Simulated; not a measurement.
# Cu: relaxing cell and atoms and elastic constants, part 2 of 2

The task, for Cu: 2 runs in a chain (relaxing cell and atoms and elastic constants).

DFT PBEsol, scalar-relativistic, plane waves, PAW. Earlier steps stand in the parts before.

## Step 3: Elastic constants

It takes the final geometry of step 2.

The input, input.yaml:

```yaml
crystal:
  lattice:
    - [7.1271424779, 0.0, 0.0]
    - [0.0, 7.1271424779, 0.0]
    - [0.0, 0.0, 7.1271424779]
  atoms:
    - { symbol: Cu, position: [0.5, 0.0, 0.0] }
    - { symbol: Cu, position: [0.75, 0.25, 0.0] }
    - { symbol: Cu, position: [0.75, 0.0, 0.25] }
    - { symbol: Cu, position: [0.0, 0.0, 0.0] }
    - { symbol: Cu, position: [0.25, 0.25, 0.0] }
    - { symbol: Cu, position: [0.5, 0.5, 0.0] }
    - { symbol: Cu, position: [0.75, 0.75, 0.0] }
    - { symbol: Cu, position: [0.25, 0.0, 0.25] }
    - { symbol: Cu, position: [0.5, 0.25, 0.25] }
    - { symbol: Cu, position: [0.75, 0.5, 0.25] }
    - { symbol: Cu, position: [0.5, 0.0, 0.5] }
    - { symbol: Cu, position: [0.75, 0.25, 0.5] }
    - { symbol: Cu, position: [0.75, 0.0, 0.75] }
    - { symbol: Cu, position: [0.0, 0.5, 0.0] }
    - { symbol: Cu, position: [0.25, 0.75, 0.0] }
    - { symbol: Cu, position: [0.0, 0.25, 0.25] }
    - { symbol: Cu, position: [0.25, 0.5, 0.25] }
    - { symbol: Cu, position: [0.5, 0.75, 0.25] }
    - { symbol: Cu, position: [0.0, 0.0, 0.5] }
    - { symbol: Cu, position: [0.25, 0.25, 0.5] }
    - { symbol: Cu, position: [0.5, 0.5, 0.5] }
    - { symbol: Cu, position: [0.75, 0.75, 0.5] }
    - { symbol: Cu, position: [0.25, 0.0, 0.75] }
    - { symbol: Cu, position: [0.5, 0.25, 0.75] }
    - { symbol: Cu, position: [0.75, 0.5, 0.75] }
    - { symbol: Cu, position: [0.0, 0.75, 0.25] }
    - { symbol: Cu, position: [0.0, 0.5, 0.5] }
    - { symbol: Cu, position: [0.25, 0.75, 0.5] }
    - { symbol: Cu, position: [0.0, 0.25, 0.75] }
    - { symbol: Cu, position: [0.25, 0.5, 0.75] }
    - { symbol: Cu, position: [0.5, 0.75, 0.75] }
    - { symbol: Cu, position: [0.0, 0.75, 0.75] }
scf:
  occupations: { method: gaussian, width: 0.1 }
output:
  eigenvalues: true
kpoints:
  mp_grid: { grid: [8, 8, 8] }
hamiltonian:
  xc: pbesol
elastic:
  mode: relaxed_ion
  amplitude: 0.005
  stencil: two_point
```

The run is started by

```bash
dft run input.yaml --threads 8 --pin off --max-ram 16384MiB --backend cpu --events-out ev --progress --plain --runs-dir out
```

What it wrote:

```text
Warning: RAYON_NUM_THREADS=8 ignored (pool sized by the plan → 8); use --threads N
Engine: dft, x86_64-unknown-linux-gnu
Pseudopotentials: kind: paw
Pseudopotential: Cu, paw, valence charge 19, recommended cutoff 420 eV (normal), Cu.paw
Functional definition: PBEsol
  exchange = pbesol_x
  correlation = pbesol_c
Crystal: 32 atoms, lattice volume = 362.031 Å³
Basis set: ecut = 420 eV, 7075 PW (Γ), exchange–correlation on 96×96×96 points (8 copies of the dense FFT grid, shifted against one another)
Bands: 365, of which v1, the nominal top of the filled ones, is band 304 counted from 1 (303 counted from 0)
Symmetry: 1536 space group operations
Space group: Fm-3m (ITA 225), of the structure as read, at distance tolerance 7.1e-5 Å
k-points: 35 of 512
Non-local potential: Cu, projectors of the file, l = 0: 3, l = 1: 2, l = 2: 3, l = 3: 1
PAW form: soft (Blöchl's): semilocal exchange-correlation on the pseudo side does not see the compensation charge
PAW frozen core: Cu, regenerated for the run's functional, and the local potential with it (the file was generated under x = pbe(κ = 0.804, μ = 0.2195149727645171), c = pbe(β = 0.06672455060314922))
PAW one-centre angular grid: Cu, 590 points (default); XC on 64 Gauss nodes
Initial density: superposition of atomic densities (neutral atoms: chi_scale 0, normalization atom), corrected by the library's trained network
Initial wavefunctions: pseudopotential atomic-orbital guess
Functional: x = pbesol(κ = 0.804, μ = 0.12345679012345678), c = pbesol(β = 0.046)
SCF iter   1: F=—  HF=-210840.950312 eV  |F-HF|=—  |Δ(HF+E_count)|=         —  Δρ=2.05e-2  dr2=7.84e-1  ethr=1.77e-3  ⟨swp⟩=4.9  Hψ=40191  notcnv=0  defer=647
preconditioner: auto → Kerker (q_TF=auto, 2.975 Å⁻¹)  [metal: Δε(μ)=0.023 eV  Ē_g=10.354 eV  σ=0.100 eV  W_gap=0.13  n_scr=170 (ndim 8)  ℏωp=36.6 eV  f_vac=0.000  D(μ)=9.24/eV (n_scr^D=56)]
SCF iter   2: F=—  HF=-210840.774895 eV  |F-HF|=—  |Δ(HF+E_count)|=   1.75e-1  Δρ=2.23e-3  dr2=1.16e-2  ethr=1.29e-4  ⟨swp⟩=2.0  Hψ=20562  notcnv=0  defer=1792
SCF iter   3: F=—  HF=-210840.768326 eV  |F-HF|=—  |Δ(HF+E_count)|=   6.57e-3  Δρ=2.27e-3  dr2=1.21e-2  ethr=1.91e-6  ⟨swp⟩=2.1  Hψ=17673  notcnv=0  defer=1792
SCF iter   4: F=—  HF=-210840.763908 eV  |F-HF|=—  |Δ(HF+E_count)|=   4.42e-3  Δρ=2.37e-4  dr2=6.62e-5  ethr=1.91e-6  ⟨swp⟩=2.0  Hψ=14996  notcnv=0  defer=1792
SCF iter   5: F=—  HF=-210840.763515 eV  |F-HF|=—  |Δ(HF+E_count)|=   3.93e-4  Δρ=5.26e-5  dr2=6.90e-6  ethr=1.09e-8  ⟨swp⟩=2.0  Hψ=21661  notcnv=0  defer=1792
SCF iter   6: F=—  HF=-210840.763693 eV  |F-HF|=—  |Δ(HF+E_count)|=   1.78e-4  Δρ=9.46e-6  dr2=2.39e-7  ethr=1.13e-9  ⟨swp⟩=2.0  Hψ=15621  notcnv=0  defer=1792
SCF iter   7: F=—  HF=-210840.763693 eV  |F-HF|=—  |Δ(HF+E_count)|=   1.80e-8  Δρ=1.25e-6  dr2=4.45e-9  ethr=3.93e-11  ⟨swp⟩=2.1  Hψ=13838  notcnv=0  defer=1792
SCF iter   8: F=—  HF=-210840.763693 eV  |F-HF|=—  |Δ(HF+E_count)|=  4.37e-10  Δρ=3.14e-7  dr2=2.32e-10  ethr=7.32e-13 (applied; sched 1.00e-12)  ⟨swp⟩=2.0  Hψ=14975  notcnv=0  defer=1794
SCF iter   9: F=—  HF=-210840.763693 eV  |F-HF|=—  |Δ(HF+E_count)|=    0.00e0  Δρ=4.24e-8  dr2=2.64e-12  ethr=3.82e-14 (applied; sched 1.00e-12)  ⟨swp⟩=1.2  Hψ=11034  notcnv=0  defer=1794
SCF iter  10: F=-210840.763693 eV  HF=-210840.763693 eV  |F-HF|=2.91e-11  |Δ(HF+E_count)|=    0.00e0  Δρ=3.13e-9  dr2=1.15e-14  ethr=1.00e-12  ⟨swp⟩=8.6  Hψ=63485  notcnv=0
SCF 1 converged in 10 iterations: F = -210840.763693 eV  dr2 = 1.15e-14
Crystal: 32 atoms, lattice volume = 360.221 Å³
Basis set: ecut = 420 eV, 7043 PW (Γ), exchange–correlation on 96×96×96 points (8 copies of the dense FFT grid, shifted against one another)
Symmetry: 512 space group operations
k-points: 75 of 512
Initial density: handed on by an earlier stage of this run
Initial wavefunctions: those handed on with the density
[... 2 lines left out ...]
preconditioner: auto → Kerker (q_TF=auto, 2.977 Å⁻¹)  [metal: Δε(μ)=0.003 eV  Ē_g=10.464 eV  σ=0.100 eV  W_gap=0.02  n_scr=170 (ndim 8)  ℏωp=36.7 eV  f_vac=0.000  D(μ)=8.75/eV (n_scr^D=56)]
[... 9 lines left out ...]
SCF 2 converged in 10 iterations: F = -210840.757570 eV  dr2 = 3.01e-14
Crystal: 32 atoms, lattice volume = 363.842 Å³
Basis set: ecut = 420 eV, 7123 PW (Γ), exchange–correlation on 96×96×96 points (8 copies of the dense FFT grid, shifted against one another)
[... 2 lines left out ...]
preconditioner: auto → Kerker (q_TF=auto, 2.972 Å⁻¹)  [metal: Δε(μ)=0.003 eV  Ē_g=10.390 eV  σ=0.100 eV  W_gap=0.02  n_scr=170 (ndim 8)  ℏωp=36.5 eV  f_vac=0.000  D(μ)=8.72/eV (n_scr^D=56)]
[... 7 lines left out ...]
SCF 3 converged in 8 iterations: F = -210840.757723 eV  dr2 = 8.14e-15
Crystal: 32 atoms, lattice volume = 362.029 Å³
Basis set: ecut = 420 eV, 7099 PW (Γ), exchange–correlation on 96×96×96 points (8 copies of the dense FFT grid, shifted against one another)
Symmetry: 256 space group operations
k-points: 105 of 512
[... 2 lines left out ...]
preconditioner: auto → Kerker (q_TF=auto, 2.975 Å⁻¹)  [metal: Δε(μ)=0.003 eV  Ē_g=10.428 eV  σ=0.100 eV  W_gap=0.02  n_scr=170 (ndim 8)  ℏωp=36.6 eV  f_vac=0.000  D(μ)=8.77/eV (n_scr^D=56)]
[... 7 lines left out ...]
SCF iter   9: F=—  HF=-210840.760903 eV  |F-HF|=—  |Δ(HF+E_count)|=  8.73e-11  Δρ=3.27e-9  dr2=2.09e-14  ethr=1.00e-12  ⟨swp⟩=2.7  Hψ=122615  notcnv=0
SCF iter  10: F=-210840.760903 eV  HF=-210840.760903 eV  |F-HF|=8.73e-11  |Δ(HF+E_count)|=  5.82e-11  Δρ=9.32e-10  dr2=1.32e-15  ethr=1.00e-12  ⟨swp⟩=3.0  Hψ=98603  notcnv=0
SCF 4 converged in 10 iterations: F = -210840.760903 eV  dr2 = 1.32e-15
iter 1 solved again at ethr=1.62e-12 eV; its pass at ethr=3.10e-3 eV (dr2=9.83e-9 eV) is discarded
SCF iter   1: F=—  HF=-210840.761385 eV  |F-HF|=—  |Δ(HF+E_count)|=         —  Δρ=2.34e-6  dr2=6.78e-9  ethr=1.62e-12  ⟨swp⟩=4.0  Hψ=194333  notcnv=0  defer=4878
SCF iter   2: F=—  HF=-210840.760903 eV  |F-HF|=—  |Δ(HF+E_count)|=   4.82e-4  Δρ=1.87e-6  dr2=6.13e-9  ethr=1.12e-12  ⟨swp⟩=2.0  Hψ=64954  notcnv=0  defer=4878
SCF iter   3: F=—  HF=-210840.760903 eV  |F-HF|=—  |Δ(HF+E_count)|=  3.78e-10  Δρ=8.48e-7  dr2=1.16e-9  ethr=1.01e-12  ⟨swp⟩=2.0  Hψ=44547  notcnv=0  defer=4878
SCF iter   4: F=—  HF=-210840.760903 eV  |F-HF|=—  |Δ(HF+E_count)|=  2.91e-10  Δρ=3.60e-7  dr2=2.55e-10  ethr=1.91e-13 (applied; sched 1.00e-12)  ⟨swp⟩=2.0  Hψ=45319  notcnv=0  defer=5441
SCF iter   5: F=—  HF=-210840.760903 eV  |F-HF|=—  |Δ(HF+E_count)|=  2.91e-11  Δρ=1.28e-7  dr2=3.68e-11  ethr=4.19e-14 (applied; sched 1.00e-12)  ⟨swp⟩=1.0  Hψ=32884  notcnv=0  defer=5441
SCF iter   6: F=—  HF=-210840.760903 eV  |F-HF|=—  |Δ(HF+E_count)|=  2.91e-11  Δρ=4.21e-8  dr2=4.18e-12  ethr=6.05e-15 (applied; sched 1.00e-12)  ⟨swp⟩=2.0  Hψ=48654  notcnv=0  defer=5441
SCF iter   7: F=-210840.760903 eV  HF=-210840.760903 eV  |F-HF|=5.82e-11  |Δ(HF+E_count)|=  8.73e-11  Δρ=7.14e-9  dr2=9.33e-14  ethr=1.00e-12  ⟨swp⟩=3.0  Hψ=135700  notcnv=0
SCF 5 converged in 7 iterations: F = -210840.760903 eV  dr2 = 9.33e-14
SCF converged after 10 iterations
Free energy (F): -210840.763693 eV
Harris-Foulkes:  -210840.763693 eV  (|F-HF|=2.91e-11)
Internal energy: -210840.720023 eV  (E = F + TS)
E sigma→0 (E₀):  -210840.741858 eV
Entropy (-TS):   -0.043670 eV (-1.365 meV/atom)
Fermi energy:    17.557403 eV
--- Per-component energies (eV) ---
  E_band       = -11057.602299
  E_kinetic    = 9620.622903
  E_local      = -127038.503568  (includes V_loc(G=0)·N_el)
  E_nonlocal   = 12513.315463
  E_hartree    = 55952.126470
  E_xc         = -2861.022433
  E_vxc        = -3708.698084  (∫ρ·V_xc dr)
  E_paw        = -52024.985273  (= ΣΔE_a)
  E_vpaw       = -14348.598893  (= ΣTr[D̂ρ^β])
  E_aug_tail   = 0.006968  (compensation charges beyond the density's cutoff)
  E_ewald      = -107008.879023
  E_core_change = 6.598470  (= ΣΔE_core)
  E_smearing   = -0.043670  (= −TS)
  E_closure    = -0.000000  (closes the sum)
  Σ components = -210840.763693   (vs F -210840.763693, Δ=0.00e0)
--- Forces (eV/Å), atoms counted from 1 ---
  atom   1  Cu    -0.00000000     0.00000000    -0.00000000
  atom   2  Cu     0.00000000    -0.00000000     0.00000000
  atom   3  Cu     0.00000000    -0.00000000     0.00000000
  atom   4  Cu    -0.00000000     0.00000000     0.00000000
  atom   5  Cu    -0.00000000     0.00000000     0.00000000
  atom   6  Cu     0.00000000     0.00000000    -0.00000000
  atom   7  Cu     0.00000000    -0.00000000     0.00000000
  atom   8  Cu    -0.00000000    -0.00000000     0.00000000
  atom   9  Cu    -0.00000000    -0.00000000     0.00000000
  atom  10  Cu     0.00000000    -0.00000000     0.00000000
  atom  11  Cu    -0.00000000     0.00000000    -0.00000000
  atom  12  Cu     0.00000000    -0.00000000     0.00000000
  atom  13  Cu     0.00000000    -0.00000000     0.00000000
  atom  14  Cu    -0.00000000     0.00000000    -0.00000000
  atom  15  Cu    -0.00000000    -0.00000000    -0.00000000
  atom  16  Cu    -0.00000000     0.00000000    -0.00000000
  atom  17  Cu    -0.00000000     0.00000000     0.00000000
  atom  18  Cu    -0.00000000     0.00000000     0.00000000
  atom  19  Cu    -0.00000000    -0.00000000    -0.00000000
  atom  20  Cu    -0.00000000     0.00000000     0.00000000
  atom  21  Cu    -0.00000000     0.00000000    -0.00000000
  atom  22  Cu     0.00000000     0.00000000     0.00000000
  atom  23  Cu    -0.00000000    -0.00000000    -0.00000000
  atom  24  Cu     0.00000000    -0.00000000     0.00000000
  atom  25  Cu     0.00000000    -0.00000000     0.00000000
  atom  26  Cu    -0.00000000     0.00000000    -0.00000000
  atom  27  Cu    -0.00000000     0.00000000    -0.00000000
  atom  28  Cu    -0.00000000    -0.00000000     0.00000000
  atom  29  Cu    -0.00000000     0.00000000    -0.00000000
  atom  30  Cu    -0.00000000     0.00000000     0.00000000
  atom  31  Cu    -0.00000000     0.00000000    -0.00000000
  atom  32  Cu    -0.00000000     0.00000000    -0.00000000
  max |Σ_I F_I| component: 2.16e-27 eV/Å
--- Stress (GPa, compression-positive) ---
       -0.000556      -0.000000      -0.000000
        0.000000      -0.000556       0.000000
        0.000000       0.000000      -0.000556
  P = ⅓ Tr σ = -0.0006 GPa (-0.006 kbar)
--- Band table (eV; the first three rows and the last of 35) ---
  k-point 0: bands = ["-94.8326", "-94.8212", "-94.8212", "-94.8212", "-94.8212", "-94.8212", "-94.8212", "-94.8155", "-94.8155", "-94.8155", "-94.8155", "-94.8155", "-94.8155", "-94.8155", "-94.8155", "-94.8155", "-94.8155", "-94.8155", "-94.8155", "-94.8155", "-94.8155", "-94.8155", "-94.8155", "-94.8099", "-94.8099", "-94.8099", "-94.8099", "-94.8099", "-94.8099", "-94.8099", "-94.8099", "-94.8099", "-52.4126", "-52.4126", "-52.4126", "-52.4126", "-52.4062", "-52.4062", "-52.4062", "-52.3762", "-52.3762", "-52.3762", "-52.3762", "-52.3762", "-52.3762", "-52.3762", "-52.3762", "-52.3762", "-52.3762", "-52.3762", "-52.3762", "-52.3696", "-52.3696", "-52.3696", "-52.3696", "-52.3696", "-52.3696", "-52.3696", "-52.3696", "-52.3696", "-52.3696", "-52.3696", "-52.3696", "-52.3459", "-52.3459", "-52.3459", "-52.3459", "-52.3459", "-52.3459", "-52.3390", "-52.3390", "-52.3390", "-52.3390", "-52.3390", "-52.3390", "-52.3390", "-52.3390", "-52.3390", "-52.3390", "-52.3390", "-52.3390", "-52.3337", "-52.3337", "-52.3337", "-52.3337", "-52.3337", "-52.3337", "-52.3330", "-52.3330", "-52.3330", "-52.3330", "-52.3330", "-52.3330", "-52.3084", "-52.3084", "-52.3084", "-52.3084", "-52.3084", "-52.3084", "-52.3084", "-52.3084", "-52.3084", "-52.3084", "-52.3084", "-52.3084", "-52.3031", "-52.3031", "-52.3031", "-52.3031", "-52.3031", "-52.3031", "-52.3031", "-52.3031", "-52.3031", "-52.3031", "-52.3031", "-52.3031", "-52.3031", "-52.3031", "-52.3031", "-52.3031", "-52.3031", "-52.3031", "-52.3031", "-52.3031", "-52.2839", "-52.2839", "-52.2839", "7.7461", "10.5926", "10.5926", "10.5926", "10.5926", "10.5926", "10.5926", "12.1719", "12.1719", "12.1719", "12.1719", "12.3779", "12.3779", "12.3779", "12.5568", "12.5568", "12.5568", "12.5568", "12.5568", "12.5568", "12.5568", "12.5568", "12.5568", "12.5568", "12.5568", "12.5568", "12.8753", "12.8753", "12.8753", "13.1687", "13.1687", "13.1687", "13.1687", "13.1687", "13.1687", "13.6084", "13.6084", "13.6084", "13.6084", "13.6084", "13.6084", "13.8241", "13.8241", "13.8241", "13.8241", "13.8241", "13.8241", "13.8241", "13.8241", "13.8241", "13.8241", "13.8241", "13.8241", "13.8318", "13.8318", "13.8318", "13.8318", "13.8318", "13.8318", "13.8318", "13.8318", "13.8318", "13.8318", "13.8318", "13.8318", "14.0589", "14.0589", "14.0589", "14.0589", "14.0589", "14.0589", "14.0589", "14.0589", "14.0589", "14.0589", "14.0589", "14.0589", "14.3545", "14.3545", "14.3545", "14.3545", "14.3545", "14.3545", "14.3545", "14.3545", "14.3887", "14.3887", "14.3887", "14.7780", "14.7780", "14.7780", "14.7780", "14.7780", "14.7780", "14.9326", "14.9326", "14.9326", "14.9326", "14.9326", "14.9326", "14.9326", "14.9326", "14.9326", "14.9326", "14.9326", "14.9326", "15.1049", "15.1049", "15.1049", "15.1049", "15.1049", "15.1049", "15.1049", "15.1049", "15.1049", "15.1049", "15.1049", "15.1049", "15.2401", "15.2401", "15.2401", "15.2401", "15.2401", "15.2401", "15.2817", "15.2817", "15.2817", "15.2817", "15.2817", "15.2817", "15.2817", "15.2817", "15.2817", "15.2817", "15.2817", "15.2817", "15.2905", "15.2905", "15.5862", "15.5862", "15.5862", "15.5862", "15.5862", "15.5862", "15.8892", "15.8892", "15.8892", "15.9048", "15.9048", "15.9048", "15.9048", "15.9048", "15.9048", "15.9048", "15.9048", "16.0579", "16.0579", "16.0579", "16.0579", "16.0579", "16.0579", "16.0587", "16.0587", "16.0587", "16.0587", "16.0587", "16.0587", "16.3128", "16.3128", "16.3128", "16.3128", "17.2592", "17.2592", "17.2592", "17.2592", "17.2592", "17.2592", "17.2592", "17.2592", "17.2592", "17.2592", "17.2592", "17.2592", "18.9020", "18.9020", "18.9020", "21.4857", "21.4857", "21.4857", "21.4857", "23.8438", "23.8438", "23.8438", "23.8438", "23.8438", "23.8438", "23.8438", "23.8438", "23.8438", "23.8438", "23.8438", "23.8438", "24.9227", "24.9227", "24.9227", "26.0282", "26.0282", "26.0282", "26.0282", "26.0282", "26.0282", "26.6395", "26.6395", "26.6395", "26.6395", "26.6395", "26.6395", "27.4654", "27.4654", "27.4654", "27.4654", "27.4654", "27.4654", "27.4654", "27.4654", "27.4654", "27.4654", "27.4654", "27.4654", "28.7242", "28.7242", "28.7242", "28.7242", "28.7242", "28.7242", "28.7242", "28.7242"]
[... 3 lines left out ...]
--- Elastic constants: 2 strain directions × 2 members + reference (group order 1536) ---
  dense FFT box of the reference and of every strained cell: 48×48×48
  strains applied: 11, 23; error gains: componentwise 1.00 (the most a stress slope's error grows in a printed constant), spectral 1.73 (1 for all six strains in a standard setting)
  C = ∂σ_k/∂η_j (tension-positive GPa; Voigt order 11 22 33 23 13 12):
       214.084    145.614    145.614      0.000     -0.000      0.000
       145.614    214.084    145.614      0.000      0.000     -0.000
       145.614    145.614    214.084      0.000      0.000      0.000
         0.000     -0.000      0.000     97.996     -0.000      0.000
        -0.000     -0.000      0.000      0.000     97.996      0.000
        -0.000     -0.000     -0.000      0.000      0.000     97.996
  reference stress σ⁰ (GPa):      0.001      0.001      0.001     -0.000     -0.000     -0.000
  C* (energy form; C + prestress term) asymmetry max|C*_kj − C*_jk| = 5.684e-14 GPa — a small one proves nothing (zero by symmetry where the batch's group is 432, −43m or m−3m); a large one is finite-difference/SCF noise where every solve meets its electron count
  moduli (Voigt/Reuss/Hill, GPa): K = 168.44/168.44/168.44   G = 72.49/56.16/64.33   E = 171.18   ν = 0.331
  mechanically stable: yes (min eigenvalue of sym C = 68.47 GPa)
  strain η (Voigt 11):  stress-route row diagonal C_11 = 214.08 GPa, energy-path curvature d²(F+E_count+ΔE)/dδ²/Ω₀ = 213.98 GPa
         δ    σ_11 (GPa)             F (eV)   n_scf  n_hpsi   n_pw
    -5.000e-3      -1.0861     -210840.7575699      10  486350   7076   relax 0 steps, max|allowed force component| 4.96e-28 eV/Å
     5.000e-3       1.0548     -210840.7577227       8  439179   7152   relax 0 steps, max|allowed force component| 2.49e-28 eV/Å
  strain η (Voigt 23):  stress-route row diagonal C_44 = 98.00 GPa, energy-path curvature d²(F+E_count+ΔE)/dδ²/Ω₀ = 98.07 GPa
         δ    σ_23 (GPa)             F (eV)   n_scf  n_hpsi   n_pw
    -5.000e-3      -0.4900     -210840.7609030      10  752058   7100   relax 0 steps, max|allowed force component| 1.01e-27 eV/Å
     5.000e-3       0.4900     -210840.7609030       7  572691   7100   relax 0 steps, max|allowed force component| 1.82e-27 eV/Å
```

Wall time 13 min (8 threads of Intel Xeon Platinum 8259CL at 2.50GHz (Skylake/Cascade Lake), shared host); peak memory 13 GiB.

What follows for a polycrystal (Hill averages; density 9.327 g/cm³):

| quantity | value |
| --- | --- |
| bulk modulus B | 168.4 GPa |
| shear modulus G | 64.3 GPa |
| B/G | 2.62 |
| universal anisotropy index | 1.45 |
| sound speeds v_l, v_t | 5221, 2626 m/s |
| Debye temperature Θ | 391 K |

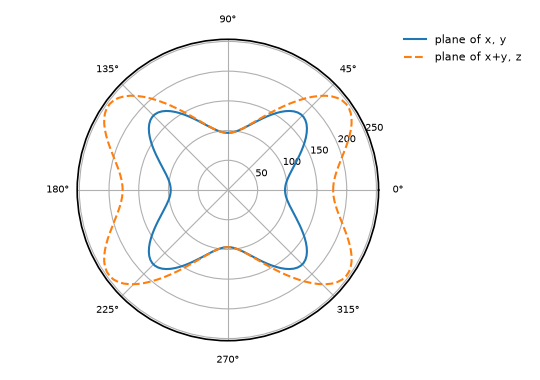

Young's modulus (GPa, as the radius) by direction in planes through the Cartesian axes; the angle runs from the first direction named to the second, and planes that repeat another are left out.

## Step 4: Summary of results

This closing draws on all 2 parts.

| step | volume (Å³/atom) | pressure (GPa) | energy (eV) | gap on the mesh (eV) | time |
| --- | --- | --- | --- | --- | --- |
| 2 | 11.31 | 0.0 | -210840.742 | 0.00 | 7.7 min |

```
                           quantity                                                                      value
relaxed cell, step 2 (conventional)  a = 3.564 Å, b = 3.564 Å, c = 3.564 Å, α = 90.00°, β = 90.00°, γ = 90.00°
        C11, C12, C44 (relaxed-ion)                                                           214, 146, 98 GPa
       B, G, E (Hill) (relaxed-ion)                                                           168, 64, 171 GPa
        Poisson ratio (relaxed-ion)                                                                       0.33
                  Debye temperature                                                                      391 K
```

The tensor is positive definite (least eigenvalue 68 GPa), so the crystal resists every homogeneous strain. By Pugh's rule of thumb B/G = 2.62 (over 1.75) points to a ductile solid; Young's modulus ranges from about 96 to 246 GPa with direction. Measured lattice constant a of Cu: 3.615 Å (300 K; quoted in “Multiple origins of extra electron diffractions in fcc metals”, 2023, arxiv:2311.10326). This calculation gives 3.564 Å (-1.4 %). That is the cell relaxed with PBEsol, without thermal expansion or zero-point motion.
